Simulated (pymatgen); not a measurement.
# ZnCr₂S₄: X-ray and neutron lines compared

Kalininite (ZnCr₂S₄), cubic, space group Fd3̄m (No. 227); a = 9.986 Å. Both patterns were computed from this one structure by kinematic theory, for Co Kα radiation (1.7903 Å) and neutrons of 2.0775 Å (nuclear scattering alone). The axis d doesn’t depend on the wavelength, so lines of the same planes stand at the same place.

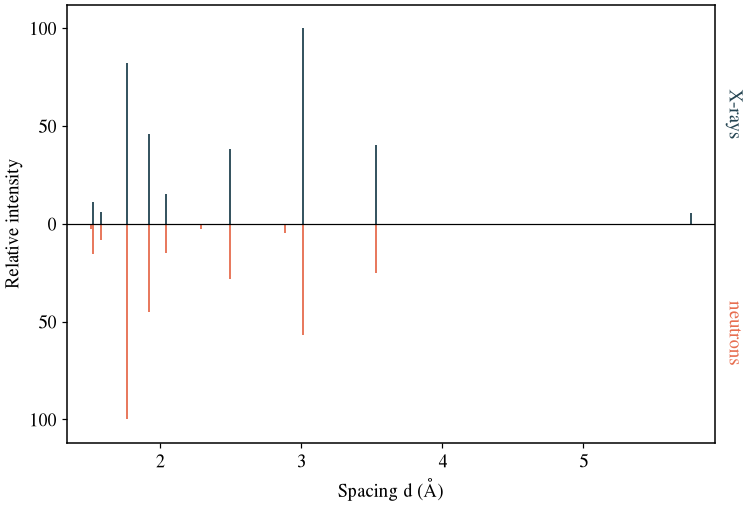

In the range that both cover, (311) (d = 3.011 Å) is the strongest line with X-rays and (440) (d = 1.765 Å) with neutrons. (311) goes from 100 % with X-rays to 57 % with neutrons. X-rays scatter from electrons, so Zn with 30 of them outweighs S with 16, and the atoms' scattering falls off towards small d. Neutrons scatter from nuclei, without such a fall-off, and with scattering lengths that have nothing to do with the number of electrons: 5.7 fm for Zn, 3.6 fm for Cr and 2.8 fm for S. The X-ray pattern was computed with the atoms at rest, the neutron pattern with B factors of 1.2 to 1.7 Å². Both patterns are scaled to their strongest line in the range shown; lines under about 2 % are missing.

Wall times of the underlying runs (pymatgen, ZnCr2S4), all on 1 thread of Intel Xeon 6975P-C (Granite Rapids), shared host:

| run | wall time |
| --- | --- |
| X-ray powder pattern | 2.6 s |
| neutron powder pattern | 2.7 s |
